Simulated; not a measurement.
# PH₄+ (singlet): correlated methods under varied settings at a displaced geometry (v2)

What do other methods and options give for PH₄+ (singlet) at this geometry, and how long do they take?

Method: the settings change from run to run; program: unnamed code, Gaussian basis.

14 further runs of the same task are left out: 1 for a known fault of the program, 5 that didn't finish, 8 set aside as unsound or not needed.

### Step 1. The geometry

The geometry is a PBE0/def2-TZVP stationary point (not a proven minimum) with its atoms shifted at random (size 0.100 Å).

5 atoms, charge 1, spin multiplicity 1.

Atoms are counted from 1 here; the program's logs count them from 0.

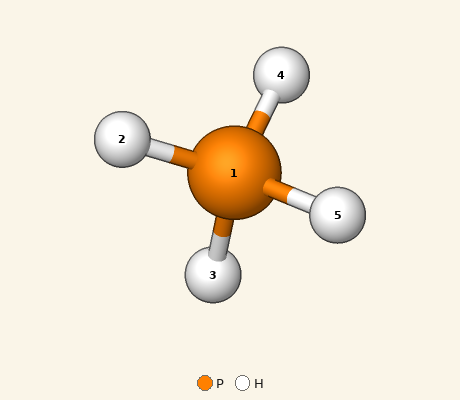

The geometry (phosphorus orange, hydrogen white); atoms are numbered from 1 in the order of the file.

### Step 2. CCSD(T)/def2-SVP

Contents of in.yaml:

```yaml
crystal:
  periodic: [false, false, false]
  atoms:
    - {symbol: P, position_ang: [0.010552, 0.005570, 0.001285]}
    - {symbol: H, position_ang: [0.652851, 0.824227, 0.821380]}
    - {symbol: H, position_ang: [-0.888681, -0.824658, 0.813494]}
    - {symbol: H, position_ang: [-0.800916, 0.733269, -0.789692]}
    - {symbol: H, position_ang: [0.712477, -0.904006, -0.884664]}
basis:
  gaussian: {orbitals: def2-SVP, point_charges: [{charge: -0.50, position_ang: [4.705, 0.942, 0.476]}]}
total_charge: 1
magnetization: {spin_polarized: false}
hamiltonian: {xc: {name: B3LYP}}
correlation: {method: ccsd_t, electrons: all, diis_vectors: 1}
```

Command:

```sh
dft run in.yaml --threads 1 --pin off --events-out ev --progress --plain --max-ram 2393MiB
```

Output:

```text
Functional definition: B3LYP
  name "B3LYP"
  cite "Stephens, Devlin, Chabalowski & Frisch, J. Phys. Chem. 98, 11623 (1994) doi:10.1021/j100096a001"
  cite "Becke, Phys. Rev. A 38, 3098 (1988) doi:10.1103/PhysRevA.38.3098"
  cite "Lee, Yang & Parr, Phys. Rev. B 37, 785 (1988) doi:10.1103/PhysRevB.37.785"
  cite "Vosko, Wilk & Nusair, Can. J. Phys. 58, 1200 (1980) doi:10.1139/p80-159"
  parameter a0 = 0.2
  parameter ax = 0.72
  parameter ac = 0.81
  exchange = (1 - a0 - ax)*slater_x + ax*b88_x + a0*exact_x
  correlation = (1 - ac)*vwn_rpa_c + ac*lyp_c
367 factors; integrals over basis functions are off by at most 1.1e-3 eV
mean field evaluation 1: about -9343.6457 eV, gradient 1.6e1 eV
mean field evaluation 2: about -9343.6453 eV, gradient 1.6e1 eV
mean field evaluation 4: about -9344.5500 eV, gradient 4.2e-1 eV
mean field evaluation 8: about -9344.5508 eV, gradient 1.2e-3 eV
mean field -9344.55083188 eV, -343.4059091076 hartree, gradient 1.9e-6 eV, S^2 0.000000; 0 other end points of the search recorded, 0 dependent functions left out
reference -9325.78233513 eV, -342.7161795738 hartree; 9, 9 occupied and 29, 29 virtual orbitals, 367 factors
second order -3.95684870 eV of doubles, -0.16319782 eV of singles
cycle   1  -4.61219953 eV  change   -4.9e-1 eV  update   4.5e-2
cycle   2  -4.78375596 eV  change   -1.7e-1 eV  update   1.4e-2
cycle   3  -4.78957722 eV  change   -5.8e-3 eV  update   2.7e-3
cycle   4  -4.78997781 eV  change   -4.0e-4 eV  update   8.0e-4
cycle   5  -4.78926797 eV  change    7.1e-4 eV  update   2.3e-4
cycle   6  -4.78907660 eV  change    1.9e-4 eV  update   7.9e-5
cycle   7  -4.78899851 eV  change    7.8e-5 eV  update   2.4e-5
cycle   8  -4.78899064 eV  change    7.9e-6 eV  update   6.8e-6
perturbative correction -0.10070641 eV, -0.0037008922 hartree
Total energy: -9330.67203217 eV, -342.8958726257 hartree
```

Wall time 1.4 s (1 thread of Arm Neoverse V1, shared host).

From the report: correlation -4.8897 eV; T1 0.007; largest double amplitude 0.05. The orbitals are Kohn-Sham ones, so correlation energy and T1 don't compare with those on Hartree-Fock orbitals.

### Step 3. MRCISD+Q(relaxed)(6,3)/6-31G

Contents of in.yaml:

```yaml
crystal:
  periodic: [false, false, false]
  atoms:
    - {symbol: P, position_ang: [0.010552, 0.005570, 0.001285]}
    - {symbol: H, position_ang: [0.652851, 0.824227, 0.821380]}
    - {symbol: H, position_ang: [-0.888681, -0.824658, 0.813494]}
    - {symbol: H, position_ang: [-0.800916, 0.733269, -0.789692]}
    - {symbol: H, position_ang: [0.712477, -0.904006, -0.884664]}
basis:
  gaussian: {orbitals: 6-31G}
total_charge: 1
correlation: {method: fic_mrcisd_q_relaxed, electrons: valence, active_space: {window: {electrons: 6, orbitals: 3}}}
scf: {lower_state_search: off}
```

Same command.

Output, cut to the lines that bear on the results:

```text
Functional definition: HF
  name "HF"
  cite "Fock, Z. Phys. 61, 126 (1930) doi:10.1007/BF01340294"
  parent pbe
[...]
268 factors; integrals over basis functions are off by at most 2.1e-4 eV
[...]
mean field -9324.95540939 eV, -342.6857906131 hartree, gradient 4.3e-6 eV, S^2 0.000000; 0 other end points of the search recorded, 0 dependent functions left out
reference -9324.95540939 eV, -342.6857906131 hartree; 9, 9 occupied and 12, 12 virtual orbitals, 268 factors
state -9324.95540939 eV, -342.6857906131 hartree
contracted CI cycle   1: correlation 0.00000000 eV, 0.0000000000 hartree, residual 1.09e1 eV
contracted CI cycle   2: correlation -2.29487755 eV, -0.0843351943 hartree, residual 2.04e0 eV
contracted CI cycle   3: correlation -2.39639865 eV, -0.0880660260 hartree, residual 4.32e-1 eV
contracted CI cycle   4: correlation -2.40047639 eV, -0.0882158802 hartree, residual 8.56e-2 eV
contracted CI cycle   5: correlation -2.40065810 eV, -0.0882225578 hartree, residual 2.36e-2 eV
contracted CI cycle   6: correlation -2.40067062 eV, -0.0882230181 hartree, residual 6.67e-3 eV
contracted CI cycle   7: correlation -2.40067152 eV, -0.0882230509 hartree, residual 1.84e-3 eV
contracted CI cycle   8: correlation -2.40067158 eV, -0.0882230532 hartree, residual 3.82e-4 eV
state -9324.95540939 eV, -342.6857906131 hartree; corrected -9327.49187278 eV, -342.7790039236 hartree
WARN: 3 active orbitals are nearly empty or full. The corrections depend on them more than the energy does, and are more stable in an active space without them
Total energy: -9327.49187278 eV, -342.7790039236 hartree
Checks for a lower state left out: stability, starts, cluster_reference, orbital_swaps, neighbouring_geometries, increment
```

Wall time 0.31 s (1 thread of Arm Neoverse V1, shared host).

From the report: 1 determinant; active occupations 2.00, 2.00, 2.00. The report marks this result as in doubt.

### Step 4. MRCISD+Q(relaxed)(6,7)/6-31G

in.yaml: that of step 3 with these lines changed.

```diff
@@ -11,3 +11,2 @@
 total_charge: 1
-correlation: {method: fic_mrcisd_q_relaxed, electrons: valence, active_space: {window: {electrons: 6, orbitals: 3}}}
-scf: {lower_state_search: off}
+correlation: {method: fic_mrcisd_q_relaxed, electrons: valence, active_space: {window: {electrons: 6, orbitals: 7}}}
```

Launched as before.

Output, cut to the lines that bear on the results:

```text
Functional definition: HF
  name "HF"
  cite "Fock, Z. Phys. 61, 126 (1930) doi:10.1007/BF01340294"
  parent pbe
[...]
268 factors; integrals over basis functions are off by at most 2.1e-4 eV
[...]
mean field -9324.95540939 eV, -342.6857906131 hartree, gradient 4.3e-6 eV, S^2 0.000000; 0 other end points of the search recorded, 0 dependent functions left out
reference -9324.95540939 eV, -342.6857906131 hartree; 9, 9 occupied and 12, 12 virtual orbitals, 268 factors
state -9326.48519679 eV, -342.7420092632 hartree
contracted CI cycle   1: correlation 0.00000000 eV, 0.0000000000 hartree, residual 6.97e0 eV
contracted CI cycle   2: correlation -0.92024161 eV, -0.0338182553 hartree, residual 1.61e0 eV
contracted CI cycle   3: correlation -0.96909621 eV, -0.0356136287 hartree, residual 5.62e-1 eV
contracted CI cycle   4: correlation -0.97464362 eV, -0.0358174925 hartree, residual 2.17e-1 eV
[...]
contracted CI cycle   4: correlation -0.99635688 eV, -0.0366154399 hartree, residual 2.68e-1 eV
contracted CI cycle   5: correlation -0.99761194 eV, -0.0366615624 hartree, residual 9.77e-2 eV
contracted CI cycle   6: correlation -0.99776547 eV, -0.0366672047 hartree, residual 3.21e-2 eV
contracted CI cycle   7: correlation -0.99778272 eV, -0.0366678387 hartree, residual 1.15e-2 eV
contracted CI cycle   8: correlation -0.99778499 eV, -0.0366679220 hartree, residual 4.59e-3 eV
contracted CI cycle   9: correlation -0.99778537 eV, -0.0366679359 hartree, residual 1.77e-3 eV
contracted CI cycle  10: correlation -0.99778543 eV, -0.0366679381 hartree, residual 7.53e-4 eV
state -9326.46182426 eV, -342.7411503386 hartree; corrected -9327.48144509 eV, -342.7786207129 hartree
state -9326.47399568 eV, -342.7415976301 hartree; corrected -9327.48287779 eV, -342.7786733639 hartree
WARN: the results are in doubt because another end's mean lies 0.011 eV lower, and its corrected mean 0.001 eV higher
Total energy: -9327.48287779 eV, -342.7786733639 hartree
In doubt: another end's mean lies 0.011 eV lower, and its corrected mean 0.001 eV higher
```

Wall time 14 s (1 thread of Arm Neoverse V1, shared host).

From the report: 1,225 determinants; active occupations 1.98, 1.97, 1.97, 0.03, 0.03, 0.02, 0.00. The program marks this result as in doubt; its last lines say why.

### Step 5. CCSDT on UHF/cc-pVDZ

in.yaml: that of step 4 with these lines changed.

```diff
@@ -9,4 +9,7 @@
 basis:
-  gaussian: {orbitals: 6-31G}
+  gaussian: {orbitals: cc-pVDZ}
 total_charge: 1
-correlation: {method: fic_mrcisd_q_relaxed, electrons: valence, active_space: {window: {electrons: 6, orbitals: 7}}}
+magnetization: {spin_polarized: true, initial_magnetization: 0}
+correlation: {method: ccsdt, electrons: outside_noble_gas, diis_vectors: 4}
+scf: {omitted_lower_state_checks: [cluster_reference]}
+output: {forces: true}
```

Same command.

Output, cut to the lines that bear on the results:

```text
Functional definition: HF
  name "HF"
  cite "Fock, Z. Phys. 61, 126 (1930) doi:10.1007/BF01340294"
  parent pbe
[...]
704 factors; integrals over basis functions are off by at most 1.6e-7 eV
[...]
mean field -9327.34702356 eV, -342.7736808128 hartree, gradient 2.7e-6 eV, S^2 0.000000; 0 other end points of the search recorded, 0 dependent functions left out
5 core orbitals not correlated: weight in the atoms' cores, before any rotation towards them, 1.000 or more for the frozen orbitals, at most 0.000 for the correlated occupied ones
reference -9327.34702356 eV, -342.7736808128 hartree; 4, 4 occupied and 29, 29 virtual orbitals, 704 factors
second order -3.52008169 eV of doubles, -0.00000000 eV of singles
cycle   1  -4.12429084 eV  change   -6.0e-1 eV  update   5.7e-2
[...]
cycle  12  -4.43974678 eV  change    4.9e-7 eV  update   1.3e-7
[...]
Total energy: -9331.78677034 eV, -342.9368384976 hartree
Atom 0 at     0.010552     0.005570     0.001285 Å, force    -1.578835    -3.749834    -0.475803 eV/Å
Atom 1 at     0.652851     0.824227     0.821380 Å, force     1.649396     1.297685     1.290088 eV/Å
Atom 2 at    -0.888681    -0.824658     0.813494 Å, force     0.828338     0.665985    -0.605689 eV/Å
Atom 3 at    -0.800916     0.733269    -0.789692 Å, force    -0.955938     1.039594    -0.993911 eV/Å
Atom 4 at     0.712477    -0.904006    -0.884664 Å, force     0.057039     0.746569     0.785316 eV/Å
Dipole moment:     0.023836    -0.017413    -0.002434 e Å
Checks for a lower state left out: cluster_reference
```

Wall time 26 s (1 thread of Arm Neoverse V1, shared host); peak memory 0.44 GiB.

From the report: ⟨S²⟩ of the determinant 0.000 (pure singlet: 0.00); correlation -4.4397 eV; T1 0.010; largest double amplitude 0.06.

### Step 6. CCSDT on UHF/6-31++G**

in.yaml: that of step 5 with these lines changed.

```diff
@@ -9,7 +9,6 @@
 basis:
-  gaussian: {orbitals: cc-pVDZ}
+  gaussian: {orbitals: "6-31++G**"}
 total_charge: 1
 magnetization: {spin_polarized: true, initial_magnetization: 0}
-correlation: {method: ccsdt, electrons: outside_noble_gas, diis_vectors: 4}
-scf: {omitted_lower_state_checks: [cluster_reference]}
+correlation: {method: ccsdt, electrons: outside_noble_gas}
 output: {forces: true}
```

The command is unchanged.

Output, cut to the lines that bear on the results:

```text
Functional definition: HF
  name "HF"
  cite "Fock, Z. Phys. 61, 126 (1930) doi:10.1007/BF01340294"
  parent pbe
[...]
786 factors; integrals over basis functions are off by at most 1.9e-7 eV
[...]
mean field -9326.96655792 eV, -342.7596989587 hartree, gradient 5.7e-7 eV, S^2 0.000000; 0 other end points of the search recorded, 0 dependent functions left out
5 core orbitals not correlated: weight in the atoms' cores, before any rotation towards them, 1.000 or more for the frozen orbitals, at most 0.000 for the correlated occupied ones
reference -9326.96655792 eV, -342.7596989587 hartree; 4, 4 occupied and 38, 38 virtual orbitals, 786 factors
second order -3.38194190 eV of doubles, -0.00000000 eV of singles
cycle   1  -3.92213864 eV  change   -5.4e-1 eV  update   5.3e-2
[...]
cycle  11  -4.21012522 eV  change   -2.8e-7 eV  update   2.2e-7
[...]
Total energy: -9331.17668314 eV, -342.9144182068 hartree
Atom 0 at     0.010552     0.005570     0.001285 Å, force    -1.719553    -3.632907    -0.484381 eV/Å
Atom 1 at     0.652851     0.824227     0.821380 Å, force     1.406646     0.972615     0.958458 eV/Å
Atom 2 at    -0.888681    -0.824658     0.813494 Å, force     1.071364     0.884505    -0.813774 eV/Å
Atom 3 at    -0.800916     0.733269    -0.789692 Å, force    -0.637135     0.771122    -0.693388 eV/Å
Atom 4 at     0.712477    -0.904006    -0.884664 Å, force    -0.121322     1.004665     1.033085 eV/Å
Dipole moment:     0.029537    -0.012526    -0.002002 e Å
```

Wall time 64 s (1 thread of Arm Neoverse V1, shared host); peak memory 0.87 GiB.

From the report: ⟨S²⟩ of the determinant 0.000 (pure singlet: 0.00); correlation -4.2101 eV; T1 0.009; largest double amplitude 0.03.

### Step 7. All runs side by side

 † marks a result that the program doubts.

```csv
level,correlated,functions,energy (eV),time
"CCSD(T)/def2-SVP (beside a point charge, on B3LYP orbitals)",all,38,-9330.6720,1.4 s
"MRCISD+Q(relaxed)(6,3)/6-31G †",valence,21,-9327.4919,0.31 s
"MRCISD+Q(relaxed)(6,7)/6-31G †",valence,21,-9327.4829,14 s
CCSDT on UHF/cc-pVDZ,outside noble gas,38,-9331.7868,26 s
CCSDT on UHF/6-31++G**,outside noble gas,47,-9331.1767,64 s
```

### Step 8. Results

| quantity | value |
| --- | --- |
| runs | 5 |
| quickest | MRCISD+Q(relaxed)(6,3)/6-31G †, 0.31 s |
| slowest | CCSDT on UHF/6-31++G**, 64 s |

What this shows: Total energies in different bases, with other cores or another treatment of relativity can't be set against each other. CCSDT on UHF/6-31++G** took 207 times as long as MRCISD+Q(relaxed)(6,3)/6-31G †; the jobs differ in more than the method.
